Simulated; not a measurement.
## Nb2CSe2 (model structure) sheet: optical absorption

A sheet has no bulk dielectric constant, so the results for Nb2CSe2 (model structure) are given per area. The structure is a model built here, which may or may not match a known phase.

Program: an electronic-structure code. Level of theory: DFT, PBE, plane-wave PAW, default files, scalar-relativistic, independent-particle optical response without local fields. Results are calculated unless marked as measured.

## Step 1: The structure

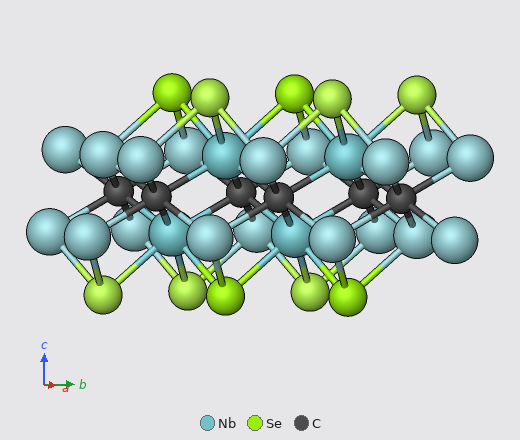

The starting structure, seen from the side, with the c axis up (niobium teal, selenium green, carbon dark grey). 1×2×1 cells are drawn. Some periodic images of atoms are drawn too.

The cell holds 5 atoms: 2 Nb, 2 Se and 1 C. Its edges and angles: a = 3.418 Å, b = 3.418 Å, c = 34.788 Å, α = 90.0°, β = 90.0°, γ = 60.0°. All S replaced by Se in a single layer of Nb2CS2. Vacuum lies along c. The height across the vacuum is the one that the program set for its solve, not the one typed.

Coordinates:

```cif
data_structure
_symmetry_space_group_name_H-M 'P 1'
_symmetry_Int_Tables_number 1
_cell_length_a 3.4180
_cell_length_b 3.4180
_cell_length_c 34.7884
_cell_angle_alpha 90.000
_cell_angle_beta 90.000
_cell_angle_gamma 60.000
_cell_volume 351.97
loop_
_atom_site_label
_atom_site_type_symbol
_atom_site_fract_x
_atom_site_fract_y
_atom_site_fract_z
_atom_site_occupancy
Nb1 Nb 0.33333 0.33333 0.27452 1
Nb2 Nb 0.66667 0.66667 0.33668 1
Se3 Se 0.33333 0.33333 0.38457 1
Se4 Se 0.66667 0.66667 0.22664 1
C5 C 0.00000 0.00000 0.30560 1
```

## Step 2: Relaxation

The structure was built or cut out here, so it is relaxed before any spectrum is computed.

This step: DFT, PBE, plane-wave PAW, default files, scalar-relativistic, relaxation.

File input.yaml:

```yaml
crystal:
  lattice:
    - [3.41797068, 0.0, 0.0]
    - [1.70898534, 2.96004944, 0.0]
    - [0.0, 0.0, 21.26276667]
  atoms:
    - { symbol: Nb, position: [0.33333333, 0.33333333, 0.44915454] }
    - { symbol: Nb, position: [0.66666667, 0.66666667, 0.55084546] }
    - { symbol: Se, position: [0.33333333, 0.33333333, 0.62919746] }
    - { symbol: Se, position: [0.66666667, 0.66666667, 0.37080254] }
    - { symbol: C, position: [0.0, 0.0, 0.5] }
  periodic: [true, true, false]
kpoints:
  mp_grid: { grid: [9, 9, 1] }
scf:
  occupations: { method: fermi_dirac, width: 0.05 }
hamiltonian:
  xc: pbe
  pseudopotentials: { kind: paw }
output:
  forces: true
  stress: true
relax:
  f_tol: 0.02
  max_steps: 50
  cell: {}
```

Run with:

```sh
> dft run input.yaml --threads 4 --pin off --max-ram 8192MiB --backend cpu --events-out ev --progress --plain --runs-dir out
```

Numbers of over 12 decimals in the logs are rounded to 6 here.

The program printed:

```text
Warning: crystal.periodic: the lattice vector that does not repeat stood 0.000° off the slab's normal, 21.263 Å along it as the deck builds it. The run solves the slab on a vector along the normal, 34.788 Å long, with every atom where it was (on the deck's vector they left 15.77 Å outside them, and the widest stretch free of ions among them is 1.67 Å). A fractional position that the run reports is one of the run's ce [...]
crystal.periodic: the lattice vector that does not repeat stood 0.000° off the slab's normal, 21.263 Å along it as the deck builds it. The run solves the slab on a vector along the normal, 34.788 Å long, with every atom where it was (on the deck's vector they left 15.77 Å outside them, and the widest stretch free of ions among them is 1.67 Å). A fractional position that the run reports is one of the run's cell, which [...]
Engine: dft, x86_64-unknown-linux-gnu
Pseudopotentials: kind: paw
Pseudopotential: Nb, paw, valence charge 13, recommended cutoff 420 eV (normal), Nb.paw
Pseudopotential: Se, paw, valence charge 16, recommended cutoff 420 eV (normal), Se.paw
Pseudopotential: C, paw, valence charge 4, recommended cutoff 420 eV (normal), C.paw
Functional definition: PBE
  parameter kappa = 0.804
  parameter beta = 0.066725
  exchange = pbe_x(kappa = kappa, mu = beta*pi^2/3)
  correlation = pbe_c(beta = beta)
Crystal: 5 atoms, lattice volume = 351.967 Å³
Basis set: ecut = 420 eV, 6873 PW (Γ), exchange–correlation on 48×48×480 points (8 copies of the dense FFT grid, shifted against one another)
Bands: 38, of which v1, the nominal top of the filled ones, is band 31 counted from 1 (30 counted from 0)
Symmetry: 12 space group operations
Space group: P-3m1 (ITA 164), of the structure as read, at distance tolerance 7.1e-5 Å
k-points: 12 of 81
Non-local potential: Nb, projectors of the file, l = 0: 3, l = 1: 2, l = 2: 2, l = 3: 1
Non-local potential: Se, projectors of the file, l = 0: 2, l = 1: 2, l = 2: 3, l = 3: 1
Non-local potential: C, projectors of the file, l = 0: 2, l = 1: 2, l = 2: 1
PAW form: soft (Blöchl's): semilocal exchange-correlation on the pseudo side does not see the compensation charge
PAW one-centre angular grid: Nb, 590 points (default); XC on 64 Gauss nodes
PAW one-centre angular grid: Se, 590 points (default); XC on 64 Gauss nodes
PAW one-centre angular grid: C, 110 points (default); XC on 64 Gauss nodes
Initial density: superposition of atomic densities (neutral atoms: chi_scale 0, normalization atom), corrected by the library's trained network
Initial wavefunctions: pseudopotential atomic-orbital guess
Functional: x = pbe(κ = 0.804, μ = 0.219515), c = pbe(β = 0.066725)
SCF iter   1: F=—  HF=-20297.344531 eV  |F-HF|=—  |Δ(HF+E_count)|=         —  Δρ=2.65e-3  dr2=7.37e-2  ethr=1.77e-3  ⟨swp⟩=13.0  Hψ=2791  notcnv=0  defer=1
preconditioner: auto → LDOS  [insulator: Δε(μ)=0.225 eV  Ē_g=7.847 eV  σ=0.050 eV  W_gap=0.57  n_scr=22 (ndim 8)  ℏωp=10.1 eV  f_vac=0.738  D(μ)=1.16/eV (n_scr^D=8)  ε∞_Penn≈2.7  β→1.0]
SCF iter   2: F=—  HF=-20297.355858 eV  |F-HF|=—  |Δ(HF+E_count)|=   1.13e-2  Δρ=2.17e-3  dr2=1.07e-1  ethr=1.19e-4  ⟨swp⟩=4.1  Hψ=1218  notcnv=0  defer=14
SCF iter   3: F=—  HF=-20297.343535 eV  |F-HF|=—  |Δ(HF+E_count)|=   1.23e-2  Δρ=4.71e-4  dr2=2.47e-3  ethr=1.19e-4  ⟨swp⟩=3.0  Hψ=807  notcnv=0  defer=14
SCF iter   4: F=—  HF=-20297.342920 eV  |F-HF|=—  |Δ(HF+E_count)|=   6.15e-4  Δρ=1.85e-4  dr2=2.17e-4  ethr=3.99e-6  ⟨swp⟩=3.9  Hψ=878  notcnv=0  defer=14
SCF iter   5: F=—  HF=-20297.342862 eV  |F-HF|=—  |Δ(HF+E_count)|=   5.81e-5  Δρ=2.96e-5  dr2=6.64e-6  ethr=3.51e-7  ⟨swp⟩=3.5  Hψ=822  notcnv=0  defer=14
SCF iter   6: F=—  HF=-20297.342790 eV  |F-HF|=—  |Δ(HF+E_count)|=   7.19e-5  Δρ=1.32e-5  dr2=7.74e-7  ethr=1.07e-8  ⟨swp⟩=3.4  Hψ=1011  notcnv=0  defer=14
SCF iter   7: F=-20297.342790 eV  HF=-20297.342790 eV  |F-HF|=1.05e-7  |Δ(HF+E_count)|=   1.40e-7  Δρ=2.79e-6  dr2=2.41e-8  ethr=1.61e-10  ⟨swp⟩=8.7  Hψ=2412  notcnv=0
SCF 1 converged in 7 iterations: F = -20297.342790 eV  dr2 = 2.41e-8
  greatest PAW one-centre occupation: 1.000 electrons in one spin orbital (limit 2), on the Se atom at site 3 (counted from 0), in its partial waves of l = 2
relax step   1: F+E_penalty+E_count = -20297.34278984 eV  Δ(F+E_penalty+E_count) = +0.000e0 eV  max|allowed force component| = 1.550e0 eV/Å  Δτ_max = 0.0000 Å  P = -0.840 N/m  Ω = 351.967 Å³  fix = [c, alpha, beta]  reactions: c +0.000 N/m  (7 SCF iters, dr2 threshold 1.00e-7 eV, accepted)
Crystal: 5 atoms, lattice volume = 346.256 Å³
Basis set: ecut = 420 eV, 6777 PW (Γ), exchange–correlation on 48×48×480 points (8 copies of the dense FFT grid, shifted against one another)
Initial density: handed on by an earlier stage of this run
Initial wavefunctions: those handed on with the density
iter 1 solved again at ethr=3.20e-4 eV; its pass at ethr=3.10e-3 eV (dr2=1.98e-1 eV) is discarded
SCF iter   1: F=—  HF=-20297.678458 eV  |F-HF|=—  |Δ(HF+E_count)|=         —  Δρ=6.23e-3  dr2=2.00e-1  ethr=3.20e-4  ⟨swp⟩=2.4  Hψ=3143  notcnv=0
preconditioner: auto → LDOS  [insulator: Δε(μ)=0.254 eV  Ē_g=7.659 eV  σ=0.050 eV  W_gap=0.53  n_scr=22 (ndim 8)  ℏωp=10.2 eV  f_vac=0.726  D(μ)=0.94/eV (n_scr^D=6)  ε∞_Penn≈2.8  β→1.0]
SCF iter   2: F=—  HF=-20297.686066 eV  |F-HF|=—  |Δ(HF+E_count)|=   7.61e-3  Δρ=4.62e-3  dr2=2.72e-1  ethr=3.20e-4  ⟨swp⟩=4.2  Hψ=980  notcnv=0
SCF iter   3: F=—  HF=-20297.652364 eV  |F-HF|=—  |Δ(HF+E_count)|=   3.37e-2  Δρ=1.32e-3  dr2=1.78e-2  ethr=3.20e-4  ⟨swp⟩=3.1  Hψ=862  notcnv=0  defer=2
SCF iter   4: F=—  HF=-20297.650074 eV  |F-HF|=—  |Δ(HF+E_count)|=   2.29e-3  Δρ=2.44e-4  dr2=2.15e-4  ethr=2.86e-5  ⟨swp⟩=2.9  Hψ=817  notcnv=0  defer=5
SCF iter   5: F=—  HF=-20297.649922 eV  |F-HF|=—  |Δ(HF+E_count)|=   1.52e-4  Δρ=7.58e-5  dr2=1.83e-5  ethr=3.46e-7  ⟨swp⟩=3.7  Hψ=968  notcnv=0  defer=5
SCF iter   6: F=—  HF=-20297.649923 eV  |F-HF|=—  |Δ(HF+E_count)|=   1.17e-6  Δρ=2.57e-5  dr2=5.31e-6  ethr=2.95e-8  ⟨swp⟩=3.7  Hψ=1011  notcnv=0  defer=5
SCF iter   7: F=-20297.649923 eV  HF=-20297.649923 eV  |F-HF|=4.65e-8  |Δ(HF+E_count)|=   7.91e-7  Δρ=4.68e-6  dr2=5.86e-8  ethr=8.06e-10  ⟨swp⟩=6.1  Hψ=2546  notcnv=0
SCF 2 converged in 7 iterations: F = -20297.649923 eV  dr2 = 5.86e-8
relax step   2: F+E_penalty+E_count = -20297.64992261 eV  Δ(F+E_penalty+E_count) = -3.071e-1 eV  max|allowed force component| = 1.066e-1 eV/Å  Δτ_max = 0.1947 Å  P = -4.754 N/m  Ω = 346.256 Å³  energy of the carried Pulay correction = +6.392e-4 eV  fix = [c, alpha, beta]  reactions: c -0.000 N/m  (7 SCF iters, dr2 threshold 5.00e-7 eV, accepted)
Crystal: 5 atoms, lattice volume = 337.917 Å³
Basis set: ecut = 420 eV, 6645 PW (Γ), exchange–correlation on 48×48×480 points (8 copies of the dense FFT grid, shifted against one another)
iter 1 solved again at ethr=4.12e-5 eV; its pass at ethr=3.10e-3 eV (dr2=2.55e-2 eV) is discarded
SCF iter   1: F=—  HF=-20297.701778 eV  |F-HF|=—  |Δ(HF+E_count)|=         —  Δρ=1.60e-3  dr2=2.64e-2  ethr=4.12e-5  ⟨swp⟩=2.7  Hψ=3227  notcnv=0
preconditioner: auto → LDOS  [insulator: Δε(μ)=0.150 eV  Ē_g=7.699 eV  σ=0.050 eV  W_gap=0.59  n_scr=22 (ndim 8)  ℏωp=10.3 eV  f_vac=0.726  D(μ)=0.86/eV (n_scr^D=6)  ε∞_Penn≈2.8  β→1.0]
SCF iter   2: F=—  HF=-20297.707163 eV  |F-HF|=—  |Δ(HF+E_count)|=   5.38e-3  Δρ=2.19e-3  dr2=6.74e-2  ethr=4.12e-5  ⟨swp⟩=3.4  Hψ=918  notcnv=0  recentre
SCF iter   3: F=—  HF=-20297.698098 eV  |F-HF|=—  |Δ(HF+E_count)|=   9.07e-3  Δρ=4.12e-4  dr2=1.44e-3  ethr=4.12e-5  ⟨swp⟩=2.8  Hψ=858  notcnv=0  defer=5
SCF iter   4: F=—  HF=-20297.697954 eV  |F-HF|=—  |Δ(HF+E_count)|=   1.44e-4  Δρ=8.59e-5  dr2=5.49e-5  ethr=2.33e-6  ⟨swp⟩=3.1  Hψ=810  notcnv=0  defer=7
SCF iter   5: F=—  HF=-20297.697825 eV  |F-HF|=—  |Δ(HF+E_count)|=   1.28e-4  Δρ=3.18e-5  dr2=3.03e-6  ethr=8.86e-8  ⟨swp⟩=3.1  Hψ=824  notcnv=0  defer=7
SCF iter   6: F=—  HF=-20297.697826 eV  |F-HF|=—  |Δ(HF+E_count)|=   1.72e-7  Δρ=1.87e-5  dr2=1.92e-6  ethr=8.06e-10  ⟨swp⟩=8.7  Hψ=2438  notcnv=0
SCF iter   7: F=-20297.697825 eV  HF=-20297.697825 eV  |F-HF|=3.08e-7  |Δ(HF+E_count)|=   2.95e-7  Δρ=9.44e-6  dr2=3.63e-7  ethr=8.06e-10  ⟨swp⟩=4.7  Hψ=1897  notcnv=0
SCF 3 converged in 7 iterations: F = -20297.697825 eV  dr2 = 3.63e-7
relax step   3: F+E_penalty+E_count = -20297.69782503 eV  Δ(F+E_penalty+E_count) = -4.790e-2 eV  max|allowed force component| = 1.175e-1 eV/Å  Δτ_max = 0.0215 Å  P = -1.912 N/m  Ω = 337.917 Å³  energy of the carried Pulay correction = +1.591e-3 eV  fix = [c, alpha, beta]  reactions: c -0.000 N/m  (7 SCF iters, dr2 threshold 5.00e-7 eV, accepted)
[...]
relax step   4: F+E_penalty+E_count = -20297.70645240 eV  Δ(F+E_penalty+E_count) = -8.627e-3 eV  max|allowed force component| = 4.253e-2 eV/Å  Δτ_max = 0.0123 Å  P = +0.095 N/m  Ω = 332.852 Å³  energy of the carried Pulay correction = +2.181e-3 eV  fix = [c, alpha, beta]  reactions: c +0.000 N/m  (6 SCF iters, dr2 threshold 5.00e-7 eV, accepted)
[...]
relax step   5: F+E_penalty+E_count = -20297.70650926 eV  Δ(F+E_penalty+E_count) = -5.686e-5 eV  max|allowed force component| = 8.547e-4 eV/Å  Δτ_max = 0.0019 Å  P = -0.004 N/m  Ω = 333.176 Å³  energy of the carried Pulay correction = +2.143e-3 eV  fix = [c, alpha, beta]  reactions: c -0.000 N/m  (5 SCF iters, dr2 threshold 1.13e-7 eV, accepted)
Initial wavefunctions: pseudopotential atomic-orbital guess (no wavefunctions were taken with the density)
iter 1 solved again at ethr=2.78e-7 eV; its pass at ethr=3.10e-3 eV (dr2=1.73e-4 eV) is discarded
SCF iter   1: F=—  HF=-20297.704930 eV  |F-HF|=—  |Δ(HF+E_count)|=         —  Δρ=5.68e-5  dr2=1.67e-6  ethr=2.78e-7  ⟨swp⟩=6.2  Hψ=4782  notcnv=0
preconditioner: auto → LDOS  [insulator: Δε(μ)=0.218 eV  Ē_g=7.766 eV  σ=0.050 eV  W_gap=0.67  n_scr=22 (ndim 8)  ℏωp=10.4 eV  f_vac=0.726  D(μ)=0.79/eV (n_scr^D=6)  ε∞_Penn≈2.8  β→1.0]
SCF iter   2: F=—  HF=-20297.704821 eV  |F-HF|=—  |Δ(HF+E_count)|=   1.09e-4  Δρ=1.70e-5  dr2=1.38e-6  ethr=2.69e-9  ⟨swp⟩=4.0  Hψ=1146  notcnv=0
SCF iter   3: F=—  HF=-20297.704820 eV  |F-HF|=—  |Δ(HF+E_count)|=   2.90e-7  Δρ=8.35e-6  dr2=4.04e-7  ethr=2.23e-9  ⟨swp⟩=3.8  Hψ=1067  notcnv=0
SCF iter   4: F=—  HF=-20297.704820 eV  |F-HF|=—  |Δ(HF+E_count)|=   5.51e-8  Δρ=1.88e-6  dr2=1.49e-8  ethr=6.51e-10  ⟨swp⟩=3.0  Hψ=720  notcnv=0
SCF iter   5: F=—  HF=-20297.704820 eV  |F-HF|=—  |Δ(HF+E_count)|=   4.29e-9  Δρ=5.41e-7  dr2=1.29e-9  ethr=2.41e-11  ⟨swp⟩=3.3  Hψ=1023  notcnv=0
SCF iter   6: F=—  HF=-20297.704820 eV  |F-HF|=—  |Δ(HF+E_count)|=  2.26e-10  Δρ=1.07e-7  dr2=2.31e-10  ethr=2.08e-12  ⟨swp⟩=3.5  Hψ=996  notcnv=0
SCF iter   7: F=-20297.704820 eV  HF=-20297.704820 eV  |F-HF|=2.18e-10  |Δ(HF+E_count)|=  1.02e-10  Δρ=2.45e-8  dr2=1.59e-12  ethr=1.00e-12  ⟨swp⟩=9.0  Hψ=3062  notcnv=0
SCF 6 converged in 7 iterations: F = -20297.704820 eV  dr2 = 1.59e-12
relax step   6: F+E_penalty+E_count = -20297.70482027 eV  Δ(F+E_penalty+E_count) = +1.689e-3 eV  max|allowed force component| = 7.896e-4 eV/Å  Δτ_max = 0.0000 Å  P = -0.027 N/m  Ω = 333.176 Å³  fix = [c, alpha, beta]  reactions: c -0.000 N/m  stress off target by 2.67e-2 N/m on what of the cell is left free  SCF on the basis re-selected at this cell (its energy is not comparable with the rows above)  (7 SCF iters)
basis re-selected at this cell: Δ(F+E_penalty+E_count) = +1.689e-3 eV, ΔP = -0.023 N/m vs the last step (what re-selecting the basis moved, of the pressure what is left beyond the Pulay correction that the steps carried, after the strain that the cell walked since its last selection, with what the two solves' SCF thresholds leave and, on support functions, any second-order correction that the steps lacked; it is no m [...]
SCF converged after 7 iterations
Free energy (F): -20297.704820 eV
Harris-Foulkes:  -20297.704820 eV  (|F-HF|=2.18e-10)
Internal energy: -20297.697995 eV  (E = F + TS)
E sigma→0 (E₀):  -20297.701407 eV
Entropy (-TS):   -0.006826 eV (-1.365 meV/atom)
Fermi energy:    -5.074400 eV
--- Per-component energies (eV) ---
  E_band       = -2001.730768
  E_kinetic    = 1113.687686
  E_local      = -225089.241277  (includes V_loc(G=0)·N_el)
  E_nonlocal   = -928.766804
  E_hartree    = 111684.030036
  E_xc         = -609.242917
  E_vxc        = -684.104012  (∫ρ·V_xc dr)
  E_paw        = -10066.800347  (= ΣΔE_a)
  E_vpaw       = 218.634713  (= ΣTr[D̂ρ^β])
  E_aug_tail   = -0.001149  (compensation charges beyond the density's cutoff)
  E_ewald      = 103598.636777
  E_smearing   = -0.006826  (= −TS)
  E_closure    = -0.000000  (closes the sum)
  Σ components = -20297.704820   (vs F -20297.704820, Δ=0.00e0)
--- Forces (eV/Å), atoms counted from 1 ---
  atom   1  Nb    -0.00000000     0.00000000     0.00078961
  atom   2  Nb     0.00000000    -0.00000000    -0.00078961
  atom   3  Se     0.00000000    -0.00000000    -0.00002173
  atom   4  Se    -0.00000000     0.00000000     0.00002173
  atom   5  C     -0.00000000    -0.00000000     0.00000000
  max |Σ_I F_I| component: 2.31e-18 eV/Å
--- 2D stress c σ (N/m, compression-positive) ---
       -0.026685       0.000000      -0.000000
       -0.000000      -0.026685       0.000000
       -0.000000       0.000000      -0.000000
  P = ½ c Tr σ = -0.0267 N/m
--- Relaxed structure (5 steps of the walk, 5 accepted, 1 SCFs on fresh bases) ---
  F+E_penalty+E_count = -20297.70482027 eV   max|allowed force component| = 7.896e-4 eV/Å   (the final SCF, on the basis selected at the relaxed cell)
  cell:  # Å, volume = 333.1765 Å³
    - [3.325483, 0.0, 0]
    - [1.662741, 2.879953, 0]
    - [0, 0, 34.788382]
  atoms:
    - { symbol: Nb, position: [0.333333, 0.333333, 0.272196] }
    - { symbol: Nb, position: [0.666667, 0.666667, 0.339007] }
    - { symbol: Se, position: [0.333333, 0.333333, 0.391091] }
    - { symbol: Se, position: [0.666667, 0.666667, 0.220112] }
    - { symbol: C, position: [0, 0, 0.305602] }
```

Elapsed: 8.2 s, on 4 threads of Intel Xeon 6975P-C (Granite Rapids), shared host; peak memory 0.79 GiB.

With the open boundary the program solves in a cell lengthened to 34.8 Å along the normal; volumes below are of that cell.

Relaxation path:

```tsv
step	energy less that of the first step (eV)	largest force component (eV/Å)	volume (Å³)
1	0.0000	1.5498	351.97
2	-0.3071	0.1066	346.26
3	-0.3550	0.1175	337.92
4	-0.3637	0.0425	332.85
5	-0.3637	0.0009	333.18
6*	-0.3620	0.0008	333.18
```

Relaxation steps marked * repeat the geometry before them on a plane-wave basis chosen anew for their cell, so energy and pressure can jump there.

The run keeps the 12 symmetry operations that it works with, so distortions that break them were not tested.

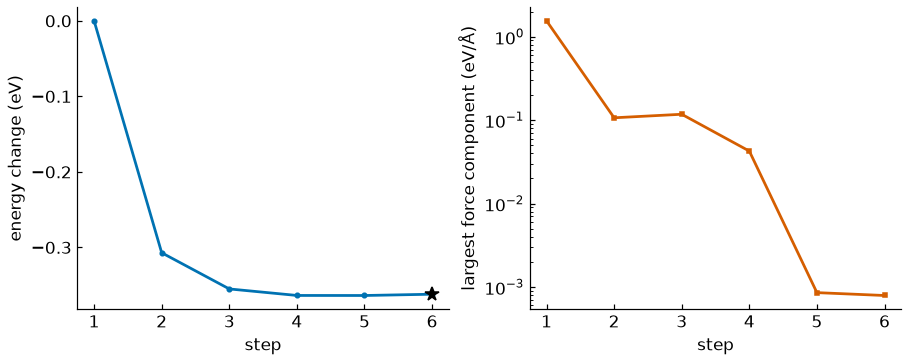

Energy and largest force along the relaxation. Stars mark steps on a basis chosen anew.

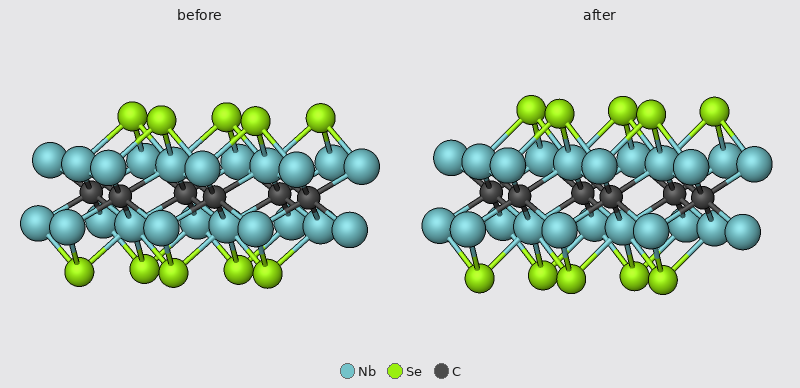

Before and after, at one scale.

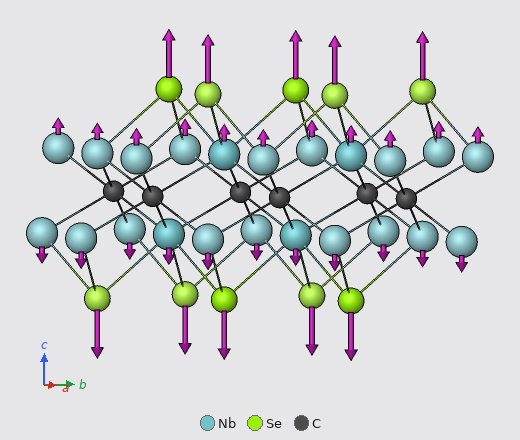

Displacements in the relaxation, exaggerated, measured against the changing cell; the longest in the cell stands for 0.23 Å. 1×2×1 cells are drawn. Some periodic images of atoms are drawn too.

```tsv
cell as run	before	after	change
a (Å)	3.418	3.325	-2.7 %
b (Å)	3.418	3.325	-2.7 %
```

The atoms that moved most (Å, along periodic axes as changes of fractional coordinates times the final cell, across vacuum about the mean position):

```tsv
atom	dx	dy	dz	length
Se4	0.000	0.000	-0.227	0.227
Se3	0.000	0.000	0.227	0.227
Nb2	0.000	0.000	0.081	0.081
Nb1	0.000	0.000	-0.081	0.081
```

The relaxation ends with a largest force component of 7.9e-4 eV/Å.

(Part 1 of 2 ends here.)

[Logs are printed without paths, hosts, clocks, repeated set-up lines and the standing remarks that a program may print on its own settings, such as how far it seeks lower states.]

[Hosts, paths, dates, database ids (printed as entryN), source tags and the programs' standing remarks are cut or masked in the printed files.]
